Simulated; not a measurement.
# CH2ClFTe: one molecule under many settings

Aim: run CH2ClFTe under a spread of inputs, and see what each costs and gives.

Computed with an electronic-structure code, Gaussian basis. Level: the settings change from run to run.

## Step 1: The geometry

The structure was relaxed beforehand with PBE0-D4 in a triple-zeta def2 set. Te takes a core potential in def2 sets; no spin-orbit term is included.

SMILES `FC(Cl)[TeH]`, 6 atoms, charge 0, spin multiplicity 1.

Atoms are counted from 1 here; the program's logs count them from 0.

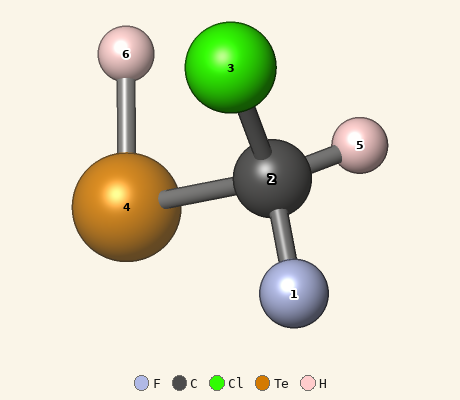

The geometry (fluorine light blue, carbon dark grey, chlorine green, tellurium orange, hydrogen pink); atoms are numbered from 1 in the order of the file.

## Step 2: r2SCANh/def2-SVP

Set apart from the defaults: a grid of angular degree 47, D3(BJ) dispersion.

Input file in.yaml:

```yaml
crystal:
  periodic: [false, false, false]
  atoms:
    - {symbol: F, position_ang: [0.151503, -1.790630, -0.270422]}
    - {symbol: C, position_ang: [0.335308, -0.455116, -0.127739]}
    - {symbol: Cl, position_ang: [1.272729, -0.136284, 1.328982]}
    - {symbol: Te, position_ang: [-1.638108, 0.447983, -0.118083]}
    - {symbol: H, position_ang: [0.914822, -0.086722, -0.971735]}
    - {symbol: H, position_ang: [-0.994255, 1.956668, 0.112698]}
basis:
  gaussian: {orbitals: def2-SVP, final_grid: {core_spheres: 20, valence_spheres: 16, degree: 47}}
hamiltonian: {xc: {name: r2SCANh}, dispersion: d3bj}
```

The run is started by

```sh
dft run in.yaml --threads 2 --pin off --events-out ev --progress --plain --max-ram 4352MiB
```

The log of the run:

```text
Warning: the engine holds no damping parameters fitted to this dispersion correction and functional, so the run takes those fitted to r2scanh beside the three-body term, which d3bj leaves out (hamiltonian.dispersion, under Limitations)
Functional definition: r2SCANh
  name "r2SCANh"
  cite "Bursch, Neugebauer, Ehlert & Grimme, J. Chem. Phys. 156, 134105 (2022) doi:10.1063/5.0086040"
  cite "Furness, Kaplan, Ning, Perdew & Sun, J. Phys. Chem. Lett. 11, 8208 (2020) doi:10.1021/acs.jpclett.0c02405"
  cite "Furness, Kaplan, Ning, Perdew & Sun, J. Phys. Chem. Lett. 11, 9248 (2020) doi:10.1021/acs.jpclett.0c03077"
  parent r2scan
  parameter a = 0.1
  parameter k0 = 0.174
  parameter k1 = 0.065
  parameter a1 = 4.9479
  exchange = (1 - a)*r2scan_x(k0 = k0, k1 = k1, a1 = a1) + a*exact_x
  correlation = r2scan_c
874 factors; integrals over basis functions are off by at most 1.0e-3 eV
mean field evaluation 1: about -23593.4137 eV, gradient 2.0e1 eV
mean field evaluation 2: about -23592.7737 eV, gradient 2.7e1 eV
mean field evaluation 4: about -23594.1458 eV, gradient 1.1e0 eV
mean field evaluation 8: about -23594.2048 eV, gradient 1.1e-1 eV
mean field evaluation 16: about -23594.2048 eV, gradient 4.9e-5 eV
mean field -23594.20483140 eV, -867.0710348277 hartree, gradient 4.9e-5 eV, S^2 0.000000; 0 other end points of the search recorded, 0 dependent functions left out
reference -23594.20483761 eV, -867.0710350556 hartree; 29, 29 occupied and 53, 53 virtual orbitals, 874 factors
Total energy: -23594.24708356 eV, -867.0725875656 hartree
```

Run time: 3.9 s. Hardware: 2 threads of Arm Neoverse V1, shared host.

## Step 3: SVWN5/def2-SVP

Options: charge +1, multiplicity 2.

in.yaml: that of step 2 with these lines changed.

```diff
@@ -10,3 +10,6 @@
 basis:
-  gaussian: {orbitals: def2-SVP, final_grid: {core_spheres: 20, valence_spheres: 16, degree: 47}}
-hamiltonian: {xc: {name: r2SCANh}, dispersion: d3bj}
+  gaussian: {orbitals: def2-SVP}
+total_charge: 1
+magnetization: {spin_polarized: true, initial_magnetization: 1}
+hamiltonian: {xc: {name: SVWN5}}
+output: {forces: true}
```

The command is unchanged.

The log of the run, shortened:

```text
Functional definition: SVWN5
  name "SVWN5"
  cite "Dirac, Proc. Camb. Phil. Soc. 26, 376 (1930) doi:10.1017/S0305004100016108"
  cite "Slater, Phys. Rev. 81, 385 (1951) doi:10.1103/PhysRev.81.385"
  cite "Vosko, Wilk & Nusair, Can. J. Phys. 58, 1200 (1980) doi:10.1139/p80-159"
[...]
937 factors; their error is unknown
[...]
mean field -23507.93407183 eV, -863.9006428898 hartree, gradient 2.6e-5 eV, S^2 0.751388; 4 other end points of the search recorded, 0 dependent functions left out
[...]
reference -23507.93409679 eV, -863.9006438071 hartree; 29, 28 occupied and 53, 54 virtual orbitals, 937 factors
Total energy: -23507.93409679 eV, -863.9006438071 hartree
Atom 0 at     0.151503    -1.790630    -0.270422 Å, force    -0.219628     1.257699     0.074862 eV/Å
Atom 1 at     0.335308    -0.455116    -0.127739 Å, force     0.976533    -2.196388     0.514492 eV/Å
Atom 2 at     1.272729    -0.136284     1.328982 Å, force    -0.751548     0.233447    -0.142870 eV/Å
Atom 3 at    -1.638108     0.447983    -0.118083 Å, force    -0.457674    -0.305983     0.329361 eV/Å
Atom 4 at     0.914822    -0.086722    -0.971735 Å, force     0.247170     0.512912    -0.765313 eV/Å
Atom 5 at    -0.994255     1.956668     0.112698 Å, force     0.205147     0.498312    -0.010532 eV/Å
Dipole moment:    -0.208546     0.520008    -0.246133 e Å
```

Wall time 1.9 s (2 threads of Arm Neoverse V1, shared host).

Largest force 2.458 eV/Å, ⟨S²⟩ 0.751.

## Step 4: B3LYP/def2-SVP

Options: multiplicity 3, atoms shaken by 0.15 Å, a point charge of -1.00 e beside it.

Input file in.yaml:

```yaml
crystal:
  periodic: [false, false, false]
  atoms:
    - {symbol: F, position_ang: [0.231199, -1.830351, -0.136736]}
    - {symbol: C, position_ang: [0.251467, -0.485507, -0.103327]}
    - {symbol: Cl, position_ang: [1.136095, 0.054489, 1.420654]}
    - {symbol: Te, position_ang: [-1.599144, 0.401548, -0.131408]}
    - {symbol: H, position_ang: [0.860898, -0.124923, -0.542375]}
    - {symbol: H, position_ang: [-0.976060, 2.008202, -0.164278]}
basis:
  gaussian: {orbitals: def2-SVP, point_charges: [{charge: -1.00, position_ang: [5.385, 0.154, 0.815]}]}
magnetization: {spin_polarized: true, initial_magnetization: 2}
hamiltonian: {xc: {name: B3LYP}}
output: {forces: true}
```

Same command.

The log of the run, shortened:

```text
Functional definition: B3LYP
  name "B3LYP"
  cite "Stephens, Devlin, Chabalowski & Frisch, J. Phys. Chem. 98, 11623 (1994) doi:10.1021/j100096a001"
  cite "Becke, Phys. Rev. A 38, 3098 (1988) doi:10.1103/PhysRevA.38.3098"
  cite "Lee, Yang & Parr, Phys. Rev. B 37, 785 (1988) doi:10.1103/PhysRevB.37.785"
  cite "Vosko, Wilk & Nusair, Can. J. Phys. 58, 1200 (1980) doi:10.1139/p80-159"
[...]
870 factors; integrals over basis functions are off by at most 1.1e-3 eV
[...]
mean field -23591.16147224 eV, -866.9591934414 hartree, gradient 7.1e-5 eV, S^2 2.005091; 2 other end points of the search recorded, 0 dependent functions left out
[...]
reference -23591.16167885 eV, -866.9592010340 hartree; 30, 28 occupied and 52, 54 virtual orbitals, 870 factors
Total energy: -23591.16167885 eV, -866.9592010340 hartree
Atom 0 at     0.231199    -1.830351    -0.136736 Å, force    -0.523433     0.293536    -0.393936 eV/Å
Atom 1 at     0.251467    -0.485507    -0.103327 Å, force   -10.029221    -8.290976    11.792054 eV/Å
Atom 2 at     1.136095     0.054489     1.420654 Å, force    -0.398415     0.042660     1.103180 eV/Å
Atom 3 at    -1.599144     0.401548    -0.131408 Å, force    -5.004618    -1.208800     0.082110 eV/Å
Atom 4 at     0.860898    -0.124923    -0.542375 Å, force    14.184290     7.951023   -12.503125 eV/Å
Atom 5 at    -0.976060     2.008202    -0.164278 Å, force     1.808639     1.208707    -0.059554 eV/Å
Dipole moment:     0.208988     0.100431    -0.169934 e Å
```

Wall time 4.2 s (2 threads of Arm Neoverse V1, shared host).

Largest force 20.512 eV/Å, dipole 1.38 D, ⟨S²⟩ 2.005.

## Step 5: HSE06/STO-3G

Set apart from the defaults: multiplicity 3, the search for lower states set to full.

Input file in.yaml:

```yaml
crystal:
  periodic: [false, false, false]
  atoms:
    - {symbol: F, position_ang: [0.151503, -1.790630, -0.270422]}
    - {symbol: C, position_ang: [0.335308, -0.455116, -0.127739]}
    - {symbol: Cl, position_ang: [1.272729, -0.136284, 1.328982]}
    - {symbol: Te, position_ang: [-1.638108, 0.447983, -0.118083]}
    - {symbol: H, position_ang: [0.914822, -0.086722, -0.971735]}
    - {symbol: H, position_ang: [-0.994255, 1.956668, 0.112698]}
basis:
  gaussian: {orbitals: STO-3G}
magnetization: {spin_polarized: true, initial_magnetization: 2}
hamiltonian: {xc: {name: HSE06}}
scf: {lower_state_search: full}
output: {forces: true}
```

Same command.

The log of the run, shortened:

```text
Functional definition: HSE06
  name "HSE06"
  cite "Heyd, Scuseria & Ernzerhof, J. Chem. Phys. 118, 8207 (2003) doi:10.1063/1.1564060"
  cite "Krukau, Vydrov, Izmaylov & Scuseria, J. Chem. Phys. 125, 224106 (2006) doi:10.1063/1.2404663"
  cite "Heyd & Scuseria, J. Chem. Phys. 120, 7274 (2004) doi:10.1063/1.1668634"
  cite "Ernzerhof & Perdew, J. Chem. Phys. 109, 3313 (1998) doi:10.1063/1.476928"
  cite "Perdew, Burke & Ernzerhof, Phys. Rev. Lett. 77, 3865 (1996) doi:10.1103/PhysRevLett.77.3865"
  parent pbe
[...]
  # The whole range is PBE's own exchange, as in plane waves. The composition of these papers is wPBEh.
[...]
562 factors; integrals over basis functions are off by at most 5.0e-5 eV
61 factors; integrals over basis functions are off by at most 2.0e-7 eV
[...]
mean field -194314.86713434 eV, -7140.9396558395 hartree, gradient 4.1e-5 eV, S^2 2.004291; 12 other end points of the search recorded, 0 dependent functions left out
[...]
reference -194314.86715290 eV, -7140.9396565217 hartree; 44, 42 occupied and 4, 6 virtual orbitals, 562 factors
Total energy: -194314.86715290 eV, -7140.9396565217 hartree
Atom 0 at     0.151503    -1.790630    -0.270422 Å, force    -0.233561    -1.442934    -0.187716 eV/Å
Atom 1 at     0.335308    -0.455116    -0.127739 Å, force     2.391910    -0.868654    -1.812002 eV/Å
Atom 2 at     1.272729    -0.136284     1.328982 Å, force     2.272024     0.770535     3.134087 eV/Å
Atom 3 at    -1.638108     0.447983    -0.118083 Å, force    -7.131650     0.753648    -0.411860 eV/Å
Atom 4 at     0.914822    -0.086722    -0.971735 Å, force     0.883186     0.446587    -0.932357 eV/Å
Atom 5 at    -0.994255     1.956668     0.112698 Å, force     1.818090     0.340818     0.209849 eV/Å
Dipole moment:    -0.320843     0.313516    -0.373432 e Å
```

It took 9 s on 2 threads of Arm Neoverse V1, shared host.

Largest force 7.183 eV/Å, dipole 2.80 D, ⟨S²⟩ 2.004.

## Step 6: B97M-V/def2-TZVPP

This run has charge +1, multiplicity 2, the search for lower states set to full.

in.yaml: that of step 5 with these lines changed.

```diff
@@ -10,5 +10,6 @@
 basis:
-  gaussian: {orbitals: STO-3G}
-magnetization: {spin_polarized: true, initial_magnetization: 2}
-hamiltonian: {xc: {name: HSE06}}
+  gaussian: {orbitals: def2-TZVPP}
+total_charge: 1
+magnetization: {spin_polarized: true, initial_magnetization: 1}
+hamiltonian: {xc: {name: B97M-V}}
 scf: {lower_state_search: full}
```

Same command.

The log of the run, shortened:

```text
Functional definition: B97M-V
  name "B97M-V"
  cite "Mardirossian & Head-Gordon, J. Chem. Phys. 142, 074111 (2015) doi:10.1063/1.4907719"
  cite "Becke, J. Chem. Phys. 107, 8554 (1997) doi:10.1063/1.475007"
  cite "Vydrov & Van Voorhis, J. Chem. Phys. 133, 244103 (2010) doi:10.1063/1.3521275"
  # Of w^i u^j: cxij and so on, Table III.
[...]
  gx(w, u) = cx00 + cx01*u + cx02*u^2 + (cx10 + cx11*u)*w
  gss(w, u) = css00 + css02*u^2 + css10*w + (css32*w^3 + css42*w^4)*u^2
  gos(w, u) = cos00 + cos01*u + cos03*u^3 + cos10*w + cos32*w^3*u^2
[...]
      + integral(e_c_pw_mod_opposite_spin*gos(b97_w_opposite, b97_u_opposite)) + vv10(b, c)
1134 factors; their error is unknown
[...]
mean field -23590.55368507 eV, -866.9368576748 hartree, gradient 6.3e-5 eV, S^2 0.754850; 6 other end points of the search recorded, 0 dependent functions left out
[...]
reference -23590.55373817 eV, -866.9368596263 hartree; 29, 28 occupied and 153, 154 virtual orbitals, 1134 factors
Total energy: -23590.55373817 eV, -866.9368596263 hartree
Atom 0 at     0.151503    -1.790630    -0.270422 Å, force    -0.213286     0.653682     0.028005 eV/Å
Atom 1 at     0.335308    -0.455116    -0.127739 Å, force     1.371507    -1.042362     0.003556 eV/Å
Atom 2 at     1.272729    -0.136284     1.328982 Å, force    -0.701321     0.126621    -0.260676 eV/Å
Atom 3 at    -1.638108     0.447983    -0.118083 Å, force    -0.210800    -0.005401     0.271272 eV/Å
Atom 4 at     0.914822    -0.086722    -0.971735 Å, force    -0.288704     0.111920    -0.005517 eV/Å
Atom 5 at    -0.994255     1.956668     0.112698 Å, force     0.042604     0.155540    -0.036641 eV/Å
Dipole moment:    -0.348884     0.505604    -0.283808 e Å
```

Run time: 57 s. Hardware: 2 threads of Arm Neoverse V1, shared host; peak memory 0.62 GiB.

Largest force 1.723 eV/Å, ⟨S²⟩ 0.755.

## Step 7: B97/ANO-RCC-VTZP

Set apart from the defaults: atoms shaken by 0.15 Å.

Input file in.yaml:

```yaml
crystal:
  periodic: [false, false, false]
  atoms:
    - {symbol: F, position_ang: [0.104595, -1.647976, -0.341174]}
    - {symbol: C, position_ang: [0.466278, -0.332780, -0.459336]}
    - {symbol: Cl, position_ang: [1.630693, -0.043699, 1.428723]}
    - {symbol: Te, position_ang: [-1.635133, 0.272766, -0.179299]}
    - {symbol: H, position_ang: [1.152152, -0.271083, -0.915116]}
    - {symbol: H, position_ang: [-0.741526, 1.859196, 0.226925]}
basis:
  gaussian: {orbitals: ANO-RCC-VTZP}
hamiltonian: {xc: {name: B97}}
```

Launched as before.

The log of the run, shortened:

```text
Functional definition: B97
  name "B97"
  cite "Becke, J. Chem. Phys. 107, 8554 (1997) doi:10.1063/1.475007"
[...]
      + integral(e_c_pw_opposite_spin*poly(b97_u_opposite, cos0, cos1, cos2))
1645 factors; their error is unknown
[...]
mean field -201209.38737624 eV, -7394.3086014557 hartree, gradient 8.2e-5 eV, S^2 0.000000; 0 other end points of the search recorded, 0 dependent functions left out
reference -201209.38741394 eV, -7394.3086028410 hartree; 43, 43 occupied and 147, 147 virtual orbitals, 1645 factors
Total energy: -201209.38741394 eV, -7394.3086028410 hartree
Relativity: scalar
```

Wall time 17 s (2 threads of Arm Neoverse V1, shared host); peak memory 0.65 GiB.

## Step 8: B2PLYP/def2-SVPD

Set apart from the defaults: charge -1, multiplicity 2, coordinates scaled by 1.12.

Input file in.yaml:

```yaml
crystal:
  periodic: [false, false, false]
  atoms:
    - {symbol: F, position_ang: [0.169683, -2.005505, -0.302873]}
    - {symbol: C, position_ang: [0.375545, -0.509730, -0.143067]}
    - {symbol: Cl, position_ang: [1.425457, -0.152638, 1.488459]}
    - {symbol: Te, position_ang: [-1.834681, 0.501741, -0.132253]}
    - {symbol: H, position_ang: [1.024601, -0.097129, -1.088344]}
    - {symbol: H, position_ang: [-1.113566, 2.191469, 0.126222]}
basis:
  gaussian: {orbitals: def2-SVPD}
total_charge: -1
magnetization: {spin_polarized: true, initial_magnetization: 1}
hamiltonian: {xc: {name: B2PLYP}}
output: {forces: true}
```

The command is unchanged.

The log of the run, shortened:

```text
Functional definition: B2PLYP
  name "B2PLYP"
  cite "Grimme, J. Chem. Phys. 124, 034108 (2006) doi:10.1063/1.2148954"
  cite "Becke, Phys. Rev. A 38, 3098 (1988) doi:10.1103/PhysRevA.38.3098"
  cite "Lee, Yang & Parr, Phys. Rev. B 37, 785 (1988) doi:10.1103/PhysRevB.37.785"
[...]
1272 factors; integrals over basis functions are off by at most 8.9e-4 eV
[...]
mean field -23574.26728908 eV, -866.3383436614 hartree, gradient 6.6e-6 eV, S^2 0.766049; 2 other end points of the search recorded, 0 dependent functions left out
11 core orbitals not correlated: weight in the atoms' cores, before any rotation towards them, 1.000 or more for the frozen orbitals, at most 0.000 for the correlated occupied ones
reference -23574.26745111 eV, -866.3383496159 hartree; 19, 18 occupied and 91, 92 virtual orbitals, 1272 factors
second order -21.75442151 eV of doubles, -0.00000000 eV of singles
[...]
Total energy: -23580.14114492 eV, -866.5542038820 hartree
Atom 0 at     0.169683    -2.005505    -0.302873 Å, force     0.776850     2.715170     0.210825 eV/Å
Atom 1 at     0.375545    -0.509730    -0.143067 Å, force     0.946641    -0.759514    -1.418159 eV/Å
Atom 2 at     1.425457    -0.152638     1.488459 Å, force     0.066459    -0.448782    -0.675677 eV/Å
Atom 3 at    -1.834681     0.501741    -0.132253 Å, force    -0.189519     1.864833     0.048821 eV/Å
Atom 4 at     1.024601    -0.097129    -1.088344 Å, force    -1.095273    -1.410276     2.092239 eV/Å
Atom 5 at    -1.113566     2.191469     0.126222 Å, force    -0.505157    -1.961431    -0.258049 eV/Å
Dipole moment:    -0.109636     0.062266    -0.233545 e Å
```

Run time: 23 s. Hardware: 2 threads of Arm Neoverse V1, shared host; peak memory 0.8 GiB.

Largest force 2.832 eV/Å, ⟨S²⟩ 0.766.

## Step 9: The runs in one table

```tsv
level	charge	multiplicity	geometry	functions	energy (eV)	time
r2SCANh/def2-SVP	0	1	relaxed	82	-23594.247	3.9 s
SVWN5/def2-SVP	1	2	relaxed	82	-23507.934	1.9 s
B3LYP/def2-SVP	0	3	shaken, point charge	82	-23591.162	4.2 s
HSE06/STO-3G	0	3	relaxed	48	-194314.867	9 s
B97M-V/def2-TZVPP	1	2	relaxed	182	-23590.554	57 s
B97/ANO-RCC-VTZP	0	1	shaken	190	-201209.387	17 s
B2PLYP/def2-SVPD	-1	2	scaled	121	-23580.141	23 s
```

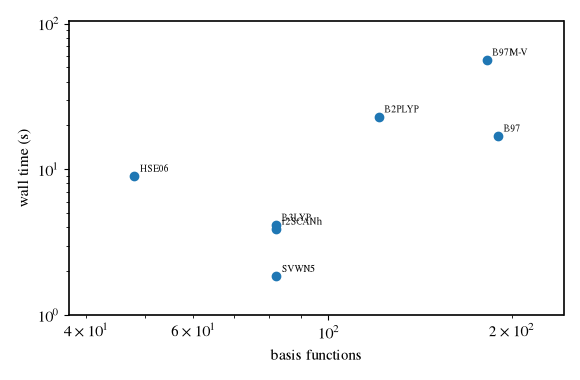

Wall time against the number of basis functions (shared host).

## Step 10: What came out

| quantity | value |
| --- | --- |
| runs | 7 |
| quickest | SVWN5/def2-SVP, 1.9 s |
| slowest | B97M-V/def2-TZVPP, 57 s |

**Reading.** The runs differ in state or geometry as well as level, so their energies can't be set against each other. Run time spans a factor of 31, from SVWN5/def2-SVP to B97M-V/def2-TZVPP. The jobs differ in tasks and options as well as level.
